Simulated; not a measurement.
## V_Na (site 2) in Na3BrO (Pm-3m), charge −1

Aim: the structure, spin and electronic states of V_Na (site 2) in Na3BrO (Pm-3m) with charge −1. The model is a cell of 60 host atoms with 1 Na taken out.

Main program and level: unnamed code; plane-wave PAW DFT, PBEsol; relaxation and single points of a defect supercell at fixed charge in a uniform background.

**1. The starting structure**

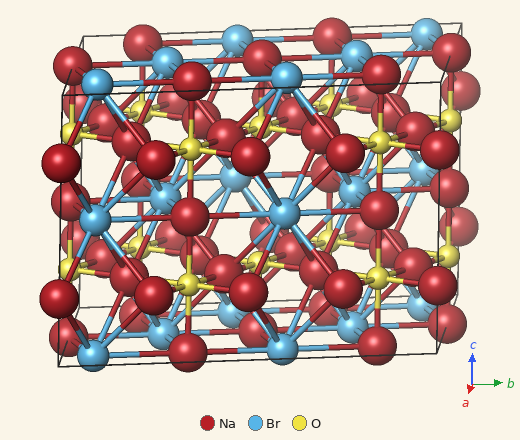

Start, viewed slightly off an axis; sodium red, bromine blue, oxygen yellow. Some periodic images of atoms are drawn too.

The cell holds 59 atoms: 35 Na, 12 Br and 12 O. Cell: a = 10.156 Å, b = 12.847 Å, c = 9.084 Å, α = 90.0°, β = 90.0°, γ = 108.4°. It derives from Na3BrO (space group Pm-3m). Nearest the centre at fractional (0.667, 0.417, 0.500): O15 at 2.27 Å, O29 at 2.27 Å, Na18 at 3.21 Å, Na3 at 3.21 Å, Br54 at 3.21 Å, Br26 at 3.21 Å, Na35 at 3.21 Å, Na50 at 3.21 Å. The cell carries charge −1.

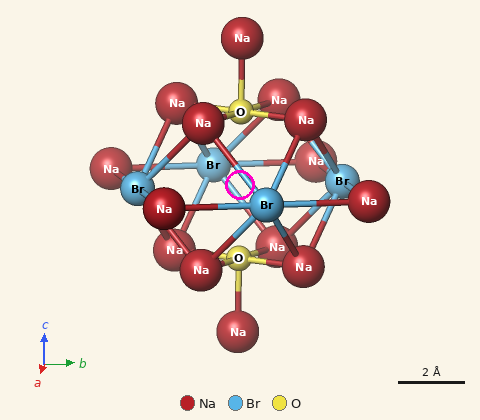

The atoms within 5 Å of the centre. A ring marks the centre wherever it is empty.

As a file:

```xyz
59
Lattice="9.0841 4.5420 0.0000 -9.0841 9.0841 0.0000 0.0000 0.0000 9.0841" Properties=species:S:1:pos:R:3 pbc="T T T"
Na    0.0000    2.2710    2.2710
Na    4.5420    2.2710    2.2710
Na    4.5420    6.8130    2.2710
Na   -2.2710    4.5420    2.2710
Na    2.2710    4.5420    2.2710
Na    6.8130    4.5420    2.2710
Na   -2.2710    2.2710    0.0000
Na    2.2710    2.2710    0.0000
Na    2.2710    6.8130    0.0000
Br    0.0000    0.0000    0.0000
Br    0.0000    4.5420    0.0000
Br    4.5420    4.5420    0.0000
O    -2.2710    2.2710    2.2710
O     2.2710    2.2710    2.2710
O     2.2710    6.8130    2.2710
Na    0.0000    2.2710    6.8130
Na    4.5420    2.2710    6.8130
Na    4.5420    6.8130    6.8130
Na   -2.2710    4.5420    6.8130
Na    2.2710    4.5420    6.8130
Na    6.8130    4.5420    6.8130
Na   -2.2710    2.2710    4.5420
Na    2.2710    2.2710    4.5420
Br    0.0000    0.0000    4.5420
Br    0.0000    4.5420    4.5420
Br    4.5420    4.5420    4.5420
O    -2.2710    2.2710    6.8130
O     2.2710    2.2710    6.8130
O     2.2710    6.8130    6.8130
Na   -4.5420    6.8130    2.2710
Na    0.0000    6.8130    2.2710
Na    0.0000   11.3551    2.2710
Na   -6.8130    9.0841    2.2710
Na   -2.2710    9.0841    2.2710
Na    2.2710    9.0841    2.2710
Na   -6.8130    6.8130    0.0000
Na   -2.2710    6.8130    0.0000
Na   -2.2710   11.3551    0.0000
Br   -4.5420    4.5420    0.0000
Br   -4.5420    9.0841    0.0000
Br    0.0000    9.0841    0.0000
O    -6.8130    6.8130    2.2710
O    -2.2710    6.8130    2.2710
O    -2.2710   11.3551    2.2710
Na   -4.5420    6.8130    6.8130
Na    0.0000    6.8130    6.8130
Na    0.0000   11.3551    6.8130
Na   -6.8130    9.0841    6.8130
Na   -2.2710    9.0841    6.8130
Na    2.2710    9.0841    6.8130
Na   -6.8130    6.8130    4.5420
Na   -2.2710    6.8130    4.5420
Na   -2.2710   11.3551    4.5420
Br   -4.5420    4.5420    4.5420
Br   -4.5420    9.0841    4.5420
Br    0.0000    9.0841    4.5420
O    -6.8130    6.8130    6.8130
O    -2.2710    6.8130    6.8130
O    -2.2710   11.3551    6.8130
```

Screening for the image-charge correction: ε∞ = 3.26, ε0 = 9.40, from a response run on this crystal (DFPT, PBEsol) at that run's own cell.

The cell's shortest repeat is 9.1 Å.

**2. Relaxation, PBEsol**

Each atom starts 0.05 Å or so off its site in a random direction: a symmetric start keeps its symmetry, and would miss off-centre moves and Jahn–Teller distortions. Forces are taken at one point at (¼, ¼, ¼). The cell holds 1 electron more than the neutral one, with a uniform background that keeps it neutral on the whole.

qm1.relax/input.yaml

```yaml
crystal:
  lattice:
    - [9.08406599, 4.54203299, 0.0]
    - [-4.54203299, 4.54203299, 0.0]
    - [0.0, 0.0, 4.54203299]
  atoms:
    - { symbol: Na, position: [0.16666667, 0.33333333, 0.5] }
    - { symbol: Na, position: [0.5, 0.0, 0.5] }
    - { symbol: Na, position: [0.83333333, 0.66666667, 0.5] }
    - { symbol: Na, position: [0.16666667, 0.83333333, 0.5] }
    - { symbol: Na, position: [0.5, 0.5, 0.5] }
    - { symbol: Na, position: [0.83333333, 0.16666667, 0.5] }
    - { symbol: Na, position: [0.0, 0.5, 0.0] }
    - { symbol: Na, position: [0.33333333, 0.16666667, 0.0] }
    - { symbol: Na, position: [0.66666667, 0.83333333, 0.0] }
    - { symbol: Br, position: [0.0, 0.0, 0.0] }
    - { symbol: Br, position: [0.33333333, 0.66666667, 0.0] }
    - { symbol: Br, position: [0.66666667, 0.33333333, 0.0] }
    - { symbol: O, position: [0.0, 0.5, 0.5] }
    - { symbol: O, position: [0.33333333, 0.16666667, 0.5] }
    - { symbol: O, position: [0.66666667, 0.83333333, 0.5] }
  supercell: [1, 2, 2]
  defects: [{ vacancy: 23 }]
total_charge: -1
basis:
  ecutwfc: 420
  xc_grid: 2
hamiltonian:
  xc: pbesol
kpoints:
  mp_grid: { grid: [1, 1, 1], shift: [0.25, 0.25, 0.25] }
scf:
  occupations: { method: fixed }
  max_iter: 60
output:
  forces: true
  charged_corrections: { epsilon: 3.26, static_epsilon: 9.4 }
relax:
  f_tol: 0.02
  max_steps: 80
  random_displacement: { amplitude: 0.05, seed: 6019 }
checkpoint:
  write: "../qm1.relax.run"
  compress: false
  write_wavefunctions: true
  write_every: 100000
```

The run is started by

```sh
dft run input.yaml --threads 4 --pin off --max-ram 7536MiB --backend cpu --events-out ev --progress --plain --runs-dir out
```

Numbers of over 12 decimals in the logs are rounded to 6 here.

What it wrote:

```text
[... repeated set-up lines and file paths are left out, and long positions are rounded to six places ...]
Engine: dft, x86_64-unknown-linux-gnu
Pseudopotentials: kind: paw
Pseudopotential: Na, paw, valence charge 9, recommended cutoff 420 eV (normal), Na.paw
Pseudopotential: Br, paw, valence charge 7, recommended cutoff 420 eV (normal), Br.paw
Pseudopotential: O, paw, valence charge 6, recommended cutoff 420 eV (normal), O.paw
Functional definition: PBEsol
  exchange = pbesol_x
  correlation = pbesol_c
Crystal: 59 atoms, lattice volume = 1124.429 Å³
Basis set: ecut = 420 eV, 22007 PW (Γ), exchange–correlation on 144×180×128 points (8 copies of the dense FFT grid, shifted against one another)
Bands: 295, of which v1, the nominal top of the filled ones, is band 236 counted from 1 (235 counted from 0)
Symmetry: 1 space group operations
k-points: 1
Non-local potential: Na, projectors of the file, l = 0: 3, l = 1: 2, l = 2: 1
Non-local potential: Br, projectors of the file, l = 0: 2, l = 1: 2, l = 2: 2
Non-local potential: O, projectors of the file, l = 0: 2, l = 1: 2, l = 2: 1
PAW form: soft (Blöchl's): semilocal exchange-correlation on the pseudo side does not see the compensation charge
PAW frozen core: Na, regenerated for the run's functional, and the local potential with it (the file was generated under x = pbe(κ = 0.804, μ = 0.219515), c = pbe(β = 0.066725))
PAW frozen core: Br, regenerated for the run's functional, and the local potential with it (the file was generated under x = pbe(κ = 0.804, μ = 0.219515), c = pbe(β = 0.066725))
PAW frozen core: O, regenerated for the run's functional, and the local potential with it (the file was generated under x = pbe(κ = 0.804, μ = 0.219515), c = pbe(β = 0.066725))
PAW one-centre angular grid: Na, 110 points (default); XC on 64 Gauss nodes
PAW one-centre angular grid: Br, 110 points (default); XC on 64 Gauss nodes
PAW one-centre angular grid: O, 110 points (default); XC on 64 Gauss nodes
Initial density: superposition of atomic densities (neutral atoms scaled as one to the charged cell's electrons: chi_scale 0, normalization atom), corrected by the library's trained network
Initial wavefunctions: pseudopotential atomic-orbital guess
Functional: x = pbesol(κ = 0.804, μ = 0.123457), c = pbesol(β = 0.046)
SCF iter   1: F=—  HF=-91268.957671 eV  |F-HF|=—  |Δ(HF+E_count)|=         —  Δρ=1.02e-2  dr2=9.16e-1  ethr=1.77e-3  ⟨swp⟩=5.0  Hψ=847  notcnv=0  defer=57
preconditioner: auto → Resta (q_TF=auto, 2.361 Å⁻¹)  ε∞=3.0  [insulator: Δε(μ)=2.111 eV  Ē_g=10.954 eV  n_scr=252 (ndim 8)  ℏωp=15.3 eV  f_vac=0.026  ε∞_Penn≈3.0]
SCF iter   2: F=—  HF=-91268.657184 eV  |F-HF|=—  |Δ(HF+E_count)|=   3.00e-1  Δρ=4.14e-3  dr2=1.90e-1  ethr=1.94e-4  ⟨swp⟩=3.0  Hψ=553  notcnv=0  defer=57
SCF iter   3: F=—  HF=-91268.617611 eV  |F-HF|=—  |Δ(HF+E_count)|=   3.96e-2  Δρ=1.92e-3  dr2=5.12e-2  ethr=4.03e-5  ⟨swp⟩=2.0  Hψ=330  notcnv=0  defer=57
SCF iter   4: F=—  HF=-91268.607794 eV  |F-HF|=—  |Δ(HF+E_count)|=   9.82e-3  Δρ=8.26e-4  dr2=9.39e-3  ethr=1.08e-5  ⟨swp⟩=2.0  Hψ=278  notcnv=0  defer=57
SCF iter   5: F=—  HF=-91268.606369 eV  |F-HF|=—  |Δ(HF+E_count)|=   1.43e-3  Δρ=6.51e-4  dr2=5.21e-3  ethr=1.99e-6  ⟨swp⟩=2.0  Hψ=405  notcnv=0  defer=57
SCF iter   6: F=—  HF=-91268.605506 eV  |F-HF|=—  |Δ(HF+E_count)|=   8.63e-4  Δρ=1.05e-4  dr2=1.48e-4  ethr=1.10e-6  ⟨swp⟩=2.0  Hψ=316  notcnv=0  defer=57
SCF iter   7: F=—  HF=-91268.605594 eV  |F-HF|=—  |Δ(HF+E_count)|=   8.78e-5  Δρ=5.54e-5  dr2=3.71e-5  ethr=3.13e-8  ⟨swp⟩=2.0  Hψ=339  notcnv=0  defer=57
SCF iter   8: F=—  HF=-91268.605595 eV  |F-HF|=—  |Δ(HF+E_count)|=   1.48e-6  Δρ=2.92e-5  dr2=1.01e-5  ethr=2.12e-9  ⟨swp⟩=5.0  Hψ=826  notcnv=0
SCF iter   9: F=-91268.605597 eV  HF=-91268.605596 eV  |F-HF|=5.76e-7  |Δ(HF+E_count)|=   8.27e-7  Δρ=8.63e-6  dr2=1.09e-6  ethr=2.12e-9  ⟨swp⟩=4.0  Hψ=746  notcnv=0
SCF 1 converged in 9 iterations: F = -91268.605597 eV  dr2 = 1.09e-6
  greatest PAW one-centre occupation: 0.999 electrons in one spin orbital (limit 2), on the Na atom at site 8 (counted from 0), in its partial waves of l = 0
relax step   1: F+E_penalty+E_count = -91268.60559662 eV  Δ(F+E_penalty+E_count) = +0.000e0 eV  max|allowed force component| = 9.903e-1 eV/Å  Δτ_max = 0.0000 Å  (9 SCF iters, dr2 threshold 1.00e-5 eV, accepted)
[... the SCF cycles and remarks between the steps are left out from here to the last step ...]
relax step   2: F+E_penalty+E_count = -91269.19108696 eV  Δ(F+E_penalty+E_count) = -5.855e-1 eV  max|allowed force component| = 4.448e-1 eV/Å  Δτ_max = 0.1877 Å  (7 SCF iters, dr2 threshold 6.13e-5 eV, accepted)
relax step   3: F+E_penalty+E_count = -91269.36176696 eV  Δ(F+E_penalty+E_count) = -1.707e-1 eV  max|allowed force component| = 9.890e-2 eV/Å  Δτ_max = 0.1233 Å  (7 SCF iters, dr2 threshold 1.24e-5 eV, accepted)
relax step   4: F+E_penalty+E_count = -91269.37892551 eV  Δ(F+E_penalty+E_count) = -1.716e-2 eV  max|allowed force component| = 3.355e-2 eV/Å  Δτ_max = 0.0523 Å  (7 SCF iters, dr2 threshold 6.11e-7 eV, accepted)
SCF iter   1: F=—  HF=-91269.382893 eV  |F-HF|=—  |Δ(HF+E_count)|=         —  Δρ=5.77e-4  dr2=2.91e-3  ethr=9.56e-6  ⟨swp⟩=5.0  Hψ=525  notcnv=0  defer=57
SCF iter   2: F=—  HF=-91269.382072 eV  |F-HF|=—  |Δ(HF+E_count)|=   8.22e-4  Δρ=3.06e-4  dr2=7.63e-4  ethr=6.16e-7  ⟨swp⟩=2.0  Hψ=331  notcnv=0  defer=57
SCF iter   3: F=—  HF=-91269.381839 eV  |F-HF|=—  |Δ(HF+E_count)|=   2.33e-4  Δρ=1.91e-4  dr2=3.97e-4  ethr=1.62e-7  ⟨swp⟩=2.0  Hψ=441  notcnv=0  defer=56
SCF iter   4: F=—  HF=-91269.381756 eV  |F-HF|=—  |Δ(HF+E_count)|=   8.23e-5  Δρ=3.26e-5  dr2=1.34e-5  ethr=8.42e-8  ⟨swp⟩=2.0  Hψ=324  notcnv=0  defer=55
SCF iter   5: F=—  HF=-91269.380557 eV  |F-HF|=—  |Δ(HF+E_count)|=   1.20e-3  Δρ=1.16e-5  dr2=1.45e-6  ethr=2.85e-9  ⟨swp⟩=2.0  Hψ=470  notcnv=0  defer=55
SCF iter   6: F=—  HF=-91269.380558 eV  |F-HF|=—  |Δ(HF+E_count)|=   6.31e-7  Δρ=1.19e-5  dr2=1.51e-6  ethr=3.08e-10  ⟨swp⟩=2.0  Hψ=442  notcnv=0  defer=55
SCF iter   7: F=-91269.380557 eV  HF=-91269.380557 eV  |F-HF|=1.18e-8  |Δ(HF+E_count)|=   2.16e-7  Δρ=1.61e-6  dr2=2.04e-8  ethr=2.12e-11  ⟨swp⟩=3.0  Hψ=930  notcnv=0
SCF 5 converged in 7 iterations: F = -91269.380557 eV  dr2 = 2.04e-8
relax step   5: F+E_penalty+E_count = -91269.38055730 eV  Δ(F+E_penalty+E_count) = -1.632e-3 eV  max|allowed force component| = 9.513e-3 eV/Å  Δτ_max = 0.0204 Å  (7 SCF iters, accepted)
NSCF: frozen V_eff on 1 k-points
the band table was solved once a step of the walk had ended and its energy, with any forces and stress, was formed, with the checks that follow a solve (1227 applications of the Hamiltonian). They found nothing against the state; [...]
SCF converged after 7 iterations
Free energy (F): -91269.380557 eV
Harris-Foulkes:  -91269.380557 eV  (|F-HF|=1.18e-8)
Internal energy: -91269.380557 eV  (E = F + TS)
E sigma→0 (E₀):  -91269.380557 eV
Fermi energy:    3.936989 eV
--- Per-component energies (eV) ---
  E_band       = -7456.475889
  E_kinetic    = 7948.879077
  E_local      = -53135.145270  (includes V_loc(G=0)·N_el)
  E_nonlocal   = 5491.664415
  E_hartree    = 19151.771891
  E_xc         = -5388.665201
  E_vxc        = -4148.117618  (∫ρ·V_xc dr)
  E_paw        = -37123.811431  (= ΣΔE_a)
  E_vpaw       = -1917.329288  (= ΣTr[D̂ρ^β])
  E_aug_tail   = 0.028123  (compensation charges beyond the density's cutoff)
  E_ewald      = -28217.547142
  E_core_change = 3.444981  (= ΣΔE_core)
  E_smearing   = -0.000000  (= −TS)
  E_closure    = -0.000000  (closes the sum)
  E_deformation_potential = -11.204667  (in the stress; not in F)
  Σ components = -91269.380557   (vs F -91269.380557, Δ=0.00e0)
--- Forces (eV/Å), atoms counted from 1 ---
  atom   1  Na     0.00191861    -0.00241358     0.00092579
  atom   2  Na    -0.00260178    -0.00159839     0.00099943
  atom   3  Na    -0.00488639    -0.00062518     0.00009732
  [... 1 atom left out ...]
  atom   5  Na     0.00073218     0.00162150    -0.00040394
  [... 9 atoms left out ...]
  atom  15  O      0.00036376    -0.00027759     0.00951219
  [... 2 atoms left out ...]
  atom  18  Na    -0.00587715    -0.00136310     0.00073265
  [... 1 atom left out ...]
  atom  20  Na     0.00100207     0.00126686     0.00032943
  [... 5 atoms left out ...]
  atom  26  Br    -0.00017408    -0.00260114    -0.00008838
  [... 2 atoms left out ...]
  atom  29  O      0.00024317     0.00053332    -0.00936870
  [... 5 atoms left out ...]
  atom  35  Na    -0.00092792    -0.00157747     0.00038890
  [... 14 atoms left out ...]
  atom  50  Na    -0.00140727    -0.00120762    -0.00035443
  [... 3 atoms left out ...]
  atom  54  Br     0.00286256     0.00000831     0.00020498
  [... 5 atoms left out ...]
  max |Σ_I F_I| component: 4.61e-5 eV/Å
--- Charged-cell corrections in eV (Makov–Payne, q = -1.000 e, ε = 9.400) ---
  F (periodic)     = -91269.380557  (uncorrected; the corrections below are reported, never added to it)
  E_corr1          = +0.204511  (monopole, q²α_M/2εL)
  F Makov-Payne    = -91269.176046  (F + E_corr1; no measured alignment; for a localised charge, not one spread in a band: unchecked)
  no potential alignment in this run, which stands beside a crystal: run the host's input off dft write-host-input, and read the two finished runs by dft place-levels (neither reads a slab, a wire or a sheet, whose cell leaves a vacuum)
--- Band table (eV) ---
  k-point 0: bands = ["-46.7168", "-46.7165", "-46.6540", "-46.6539", [... 287 left out ...] "11.0592", "11.0990", "11.1229", "11.1330"]
--- Relaxed structure (5 steps of the walk, 5 accepted, 0 SCFs on fresh bases) ---
  F+E_penalty+E_count = -91269.38055730 eV   max|allowed force component| = 9.513e-3 eV/Å
  atoms:
    - { symbol: Na, position: [0.165662, 0.168948, 0.243787] }
    - { symbol: Na, position: [0.500446, 0.001564, 0.249954] }
    - { symbol: Na, position: [0.827242, 0.335932, 0.271685] }
    [... 1 atom left out ...]
    - { symbol: Na, position: [0.504060, 0.255320, 0.272055] }
    [... 9 atoms left out ...]
    - { symbol: O, position: [0.666242, 0.416597, 0.238200] }
    [... 2 atoms left out ...]
    - { symbol: Na, position: [0.827329, 0.335965, 0.728683] }
    [... 1 atom left out ...]
    - { symbol: Na, position: [0.504073, 0.255308, 0.728466] }
    [... 5 atoms left out ...]
    - { symbol: Br, position: [0.664528, 0.157058, 0.500258] }
    [... 2 atoms left out ...]
    - { symbol: O, position: [0.666280, 0.416613, 0.762201] }
    [... 5 atoms left out ...]
    - { symbol: Na, position: [0.828447, 0.577920, 0.271836] }
    [... 14 atoms left out ...]
    - { symbol: Na, position: [0.828478, 0.577879, 0.728468] }
    [... 3 atoms left out ...]
    - { symbol: Br, position: [0.012397, 0.504236, 0.500225] }
    [... 5 atoms left out ...]
```

It took 49 s on 4 threads of Intel Xeon 6975P-C (Granite Rapids), shared host; peak memory 2.1 GiB; 2.9 min of CPU time.

Step by step:

```
step  energy less that of the first step (eV)  largest force component (eV/Å)
   1                                   0.0000                          0.9903
   2                                  -0.5855                          0.4448
   3                                  -0.7562                          0.0989
   4                                  -0.7733                          0.0336
   5                                  -0.7750                          0.0095
```

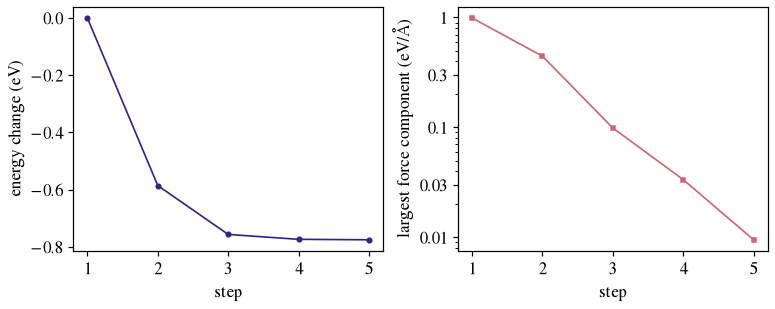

Energy and largest force along the relaxation.

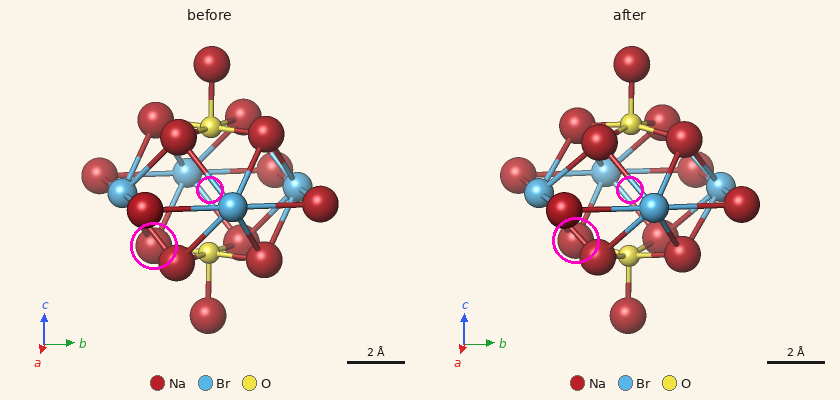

Before and after: the atoms that start within 5 Å of the centre. Na5, which moves most, is ringed if it is among them. A ring with no atom in it marks the empty centre.

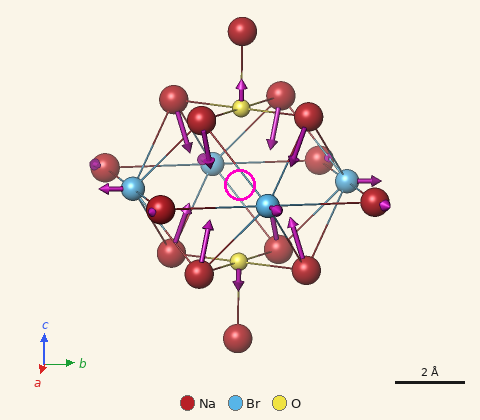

Displacements in the relaxation from the typed sites near the centre, exaggerated, the mean shift taken out; the longest in the cell stands for 0.21 Å. A ring marks the centre wherever it is empty.

The atoms that moved most (Å, from the sites as typed, ahead of the random displacement, the mean shift of all atoms taken out):

```
atom      dx      dy      dz  length
 Na5  -0.008   0.069   0.198   0.210
Na18  -0.075  -0.001  -0.196   0.210
Na50   0.009  -0.069  -0.198   0.210
Na20  -0.008   0.069  -0.198   0.210
 Na3  -0.076  -0.002   0.195   0.209
Na31   0.075   0.002   0.194   0.208
Na35   0.008  -0.069   0.196   0.208
Na46   0.076   0.002  -0.194   0.208
```

The largest force component ends at 0.0095 eV/Å, within the tolerance of 0.02 eV/Å. The energy fell by 0.77 eV, counted from the randomly displaced start.

Neighbours of the ideal centre at the end:

```
atom  distance (Å)
 O15         2.378
 O29         2.382
 Na3         3.018
Na18         3.020
Na35         3.022
Na31         3.023
Na50         3.024
 Na5         3.024
Na46         3.026
Na20         3.028
```

(Part 1 of 2 ends here.)

[Logs are printed without paths, hosts, clocks, repeated set-up lines and the standing remarks that a program may print on its own settings, such as how far it seeks lower states.]

[Hosts, paths, dates, database ids (printed as entryN), source tags and the programs' standing remarks are cut or masked in the printed files.]

[A defect's name tells the site on which it was built; relaxed atoms can leave that site.]

[For some hosts the program warned that the k-mesh of the response run may be too coarse for force constants and the static dielectric constant; such warnings are not shown here.]
